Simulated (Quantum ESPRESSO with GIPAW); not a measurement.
# Parts of the ³⁹K shielding in K₃YF₆

K₃YF₆, cubic, space group Fm3̄m (No. 225). Shieldings were computed by the GIPAW method with PBEsol in Quantum ESPRESSO, after the atoms had been relaxed in the given cell. The method adds up four parts: the currents of the core electrons, of the valence electrons as smooth waves, and two corrections for what these waves miss close to the nucleus, one diamagnetic and one paramagnetic.

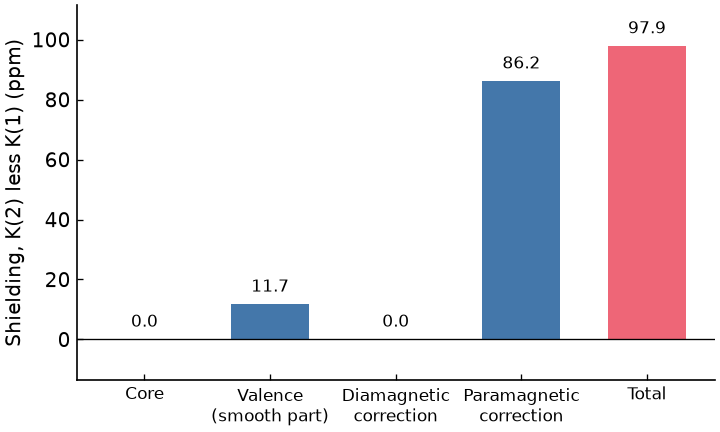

| site | neighbours | core | valence | diamagnetic corr. | paramagnetic corr. | shielding (ppm) |
| --- | --- | --- | --- | --- | --- | --- |
| K(1) | six F at 2.56 Å | 1192.4 | 119.8 | −3.5 | −133.3 | 1175.4 |
| K(2) | 12 F at 3.34 Å | 1192.4 | 131.5 | −3.5 | −47.2 | 1273.3 |

K(2) is shielded by 97.9 ppm more than K(1). Most of this, 86.2 ppm, comes from the paramagnetic correction. The core, though it shields strongly, is taken from the free atom and drops out of the difference. Paramagnetic currents need empty states that the field can mix in, so they answer to bonding far more than diamagnetic ones do. NMR of K₃YF₆ has been measured on another structure (P2₁/c).

Measured cost of this study's runs, whether or not they are used above (PBEsol, K3YF6, 10 atoms, k-mesh 3×3×3, cutoff 55 Ry), all on 4 MPI ranks of Intel Xeon 6975P-C (Granite Rapids), shared host:

| program | run | wall time |
| --- | --- | --- |
| Quantum ESPRESSO's pw.x | SCF | 21 s |
| Quantum ESPRESSO's gipaw.x | NMR shieldings | 2.2 min |

Each time is that of one step. Some steps read the files of earlier runs, which need not all be listed here.

[This study's Quantum ESPRESSO runs used a patched development version (8.0dev).]
